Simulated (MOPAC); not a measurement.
# C4H12Pb (tetramethyllead): MNDO

Aim: a geometry optimisation of C4H12Pb (tetramethyllead). 

The results are computed with MOPAC 23.2.5.

10 further runs of the same task are left out: 1 that didn't finish, 9 set aside as unsound or not needed.

**The experiment to reproduce.**

From CRC Handbook of Chemistry and Physics, for the gas at 298.15 K: heat of formation 32.5 kcal/mol.

The results are compared with them further down.

**1. The molecule**

C4H12Pb: 17 atoms, total charge 0, spin state singlet. As SMILES, `[CH3][Pb]([CH3])([CH3])[CH3]`. All atoms were displaced at random from a relaxed shape. The run starts from this shape.

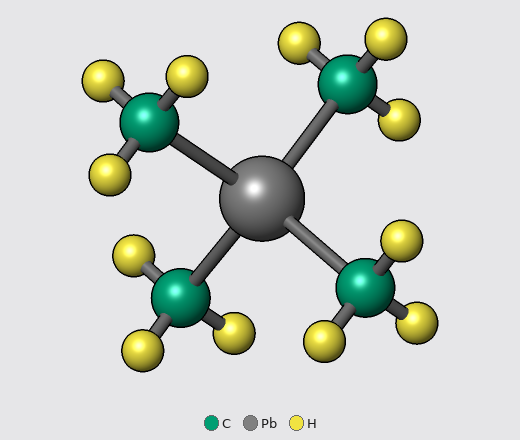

Viewed from a chosen angle; carbon teal, lead grey, hydrogen yellow.

**2. A geometry optimisation at MNDO**

File job.mop:

```
BONDS CYCLES=300 GNORM=0.05 EF GRADIENTS DISP MNDO AUX(PRECISION=9) THREADS=1
job C4H12Pb

C     -1.220375 +1     0.811126 +1     1.784717 +1
Pb    -0.001314 +1    -0.014299 +1     0.001599 +1
C      2.246674 +1     0.410831 +1     0.353421 +1
C     -0.331932 +1    -2.263357 +1    -0.230893 +1
C     -0.702586 +1     1.083134 +1    -1.911791 +1
H     -1.028393 +1     1.861366 +1     1.865506 +1
H     -0.914303 +1     0.281831 +1     2.692994 +1
H     -2.239671 +1     0.632730 +1     1.605230 +1
H      2.396804 +1     1.459609 +1     0.456317 +1
H      2.794633 +1     0.021865 +1    -0.465708 +1
H      2.559061 +1    -0.122865 +1     1.245315 +1
H     -1.393650 +1    -2.455565 +1    -0.396282 +1
H     -0.026387 +1    -2.768679 +1     0.680603 +1
H      0.236185 +1    -2.627115 +1    -1.069758 +1
H     -0.110562 +1     0.706475 +1    -2.760662 +1
H     -1.730706 +1     0.868309 +1    -2.071125 +1
H     -0.528864 +1     2.129064 +1    -1.804487 +1
```

On the command line:

```sh
$ mopac job.mop
```

job.out:

```text
MOPAC v23.2.5
MNDO CALCULATION RESULTS
[...]
 *  GNORM      - EXIT WHEN GRADIENT NORM DROPS BELOW 0.050
[...]
           Empirical Formula: C4 H12 Pb  =    17 atoms
      MOLECULAR POINT GROUP   :   C1
[...]
 CYCLE:     1 TIME:   0.000 TIME LEFT:  2.00D  GRAD.:   147.831 HEAT:  42.77081
[...]
 CYCLE:    55 TIME:   0.000 TIME LEFT:  2.00D  GRAD.:     0.049 HEAT:  26.04879
[...]
     SCF FIELD WAS ACHIEVED
[...]
                              SUM =         26.04879 KCAL/MOL = FINAL HEAT OF FORMATION
          TOTAL ENERGY            =       -788.35854 EV
          ELECTRONIC ENERGY       =      -3012.92099 EV
          CORE-CORE REPULSION     =       2224.56245 EV
          COSMO AREA              =        159.58 SQUARE ANGSTROMS
          COSMO VOLUME            =        157.17 CUBIC ANGSTROMS
          GRADIENT NORM           =          0.04890          =       0.01186 PER ATOM
          IONIZATION POTENTIAL    =         10.271615 EV
          HOMO LUMO ENERGIES (EV) =        -10.272 -0.601
          NO. OF FILLED LEVELS    =         16
          MOLECULAR WEIGHT        =        267.3388         POINT GROUP:  Td
[...]
              NET ATOMIC CHARGES AND DIPOLE CONTRIBUTIONS
  ATOM NO.   TYPE          CHARGE      No. of ELECS.   s-Pop       p-Pop
    1          C           0.027733        3.9723     1.24197     2.73030
    2         Pb          -0.112513        4.1125     1.69840     2.41412
    3          C           0.027911        3.9721     1.24197     2.73012
    4          C           0.027790        3.9722     1.24197     2.73024
    5          C           0.027829        3.9722     1.24197     2.73020
    6          H           0.000106        0.9999     0.99989
    7          H           0.000091        0.9999     0.99991
    8          H           0.000099        0.9999     0.99990
    9          H           0.000131        0.9999     0.99987
   10          H           0.000111        0.9999     0.99989
   11          H           0.000124        0.9999     0.99988
   12          H           0.000079        0.9999     0.99992
[...]
 DIPOLE           X         Y         Z       TOTAL
 POINT-CHG.     0.002     0.001    -0.000     0.002
 HYBRID        -0.001    -0.000     0.000     0.001
 SUM            0.001     0.000    -0.000     0.001
[...]
 * JOB ENDED NORMALLY *
[...]
```

It took 0.18 s on 1 thread of Arm Neoverse V1, shared host.

Step by step:

```
step  energy from the first frame kept (eV)  largest force (eV/Å)
   0                                 0.0000                2.7295
   3                                -0.4916                1.3514
   6                                -0.6079                1.2614
   9                                -0.7012                0.5031
  12                                -0.7147                0.3461
  15                                -0.7187                0.1572
  18                                -0.7212                0.0847
  21                                -0.7223                0.0656
  24                                -0.7239                0.0608
  27                                -0.7248                0.0157
  30                                -0.7249                0.0200
  33                                -0.7250                0.0150
  36                                -0.7251                0.0095
  39                                -0.7251                0.0049
  42                                -0.7251                0.0027
  45                                -0.7251                0.0025
  48                                -0.7251                0.0119
  51                                -0.7251                0.0056
  54                                -0.7251                0.0012
```

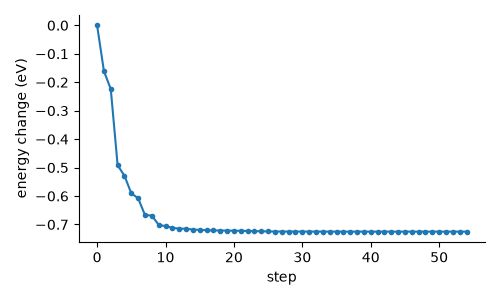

Energy along the run.

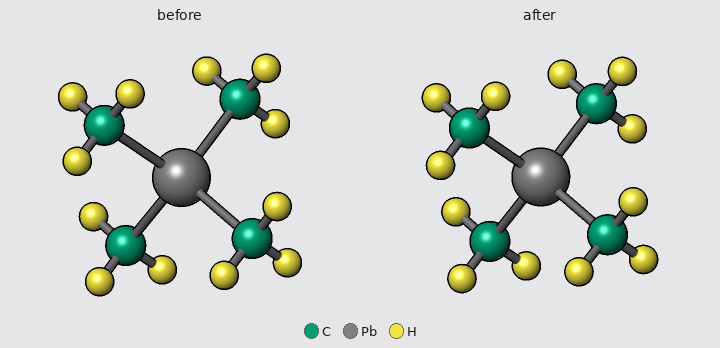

Before and after, at one scale.

After the run. Bond lengths: C1–Pb2 2.171 Å, Pb2–C3 2.171 Å, Pb2–C4 2.171 Å, Pb2–C5 2.171 Å, C1–H6 1.102 Å, C1–H7 1.102 Å, C1–H8 1.102 Å, C3–H9 1.102 Å, C3–H10 1.102 Å, C3–H11 1.102 Å, C4–H12 1.102 Å, C4–H13 1.102 Å, C4–H14 1.102 Å, C5–H15 1.102 Å, C5–H16 1.102 Å, C5–H17 1.102 Å. Some angles: C1–Pb2–C3 109.5°, C1–Pb2–C4 109.4°, C1–Pb2–C5 109.5°, C3–Pb2–C4 109.5°, C3–Pb2–C5 109.5°, C4–Pb2–C5 109.4°, Pb2–C1–H6 109.1°, Pb2–C1–H7 109.1°, Pb2–C1–H8 109.1°, Pb2–C3–H9 109.1°.

**3. Summary of results**

At MNDO:

| quantity | value |
| --- | --- |
| total energy at the end | -28.97164 Eh |
| dipole moment | 0.00 D |
| HOMO energy | -10.27 eV |
| LUMO energy | -0.60 eV |
| HOMO–LUMO gap | 9.67 eV |
| heat of formation | 26.0 kcal/mol |

At the final geometry: Bond lengths: C1–Pb2 2.171 Å, Pb2–C3 2.171 Å, Pb2–C4 2.171 Å, Pb2–C5 2.171 Å, C1–H6 1.102 Å, C1–H7 1.102 Å, C1–H8 1.102 Å, C3–H9 1.102 Å, C3–H10 1.102 Å, C3–H11 1.102 Å, C4–H12 1.102 Å, C4–H13 1.102 Å, C4–H14 1.102 Å, C5–H15 1.102 Å, C5–H16 1.102 Å, C5–H17 1.102 Å. Some angles: C1–Pb2–C3 109.5°, C1–Pb2–C4 109.4°, C1–Pb2–C5 109.5°, C3–Pb2–C4 109.5°, C3–Pb2–C5 109.5°, C4–Pb2–C5 109.4°, Pb2–C1–H6 109.1°, Pb2–C1–H7 109.1°, Pb2–C1–H8 109.1°, Pb2–C3–H9 109.1°. The optimisation took 54 steps and changed the energy by -0.725 eV. The measured heat of formation at 298 K is 32.5 kcal/mol (CRC Handbook of Chemistry and Physics); the method is off by -6.4 kcal/mol.
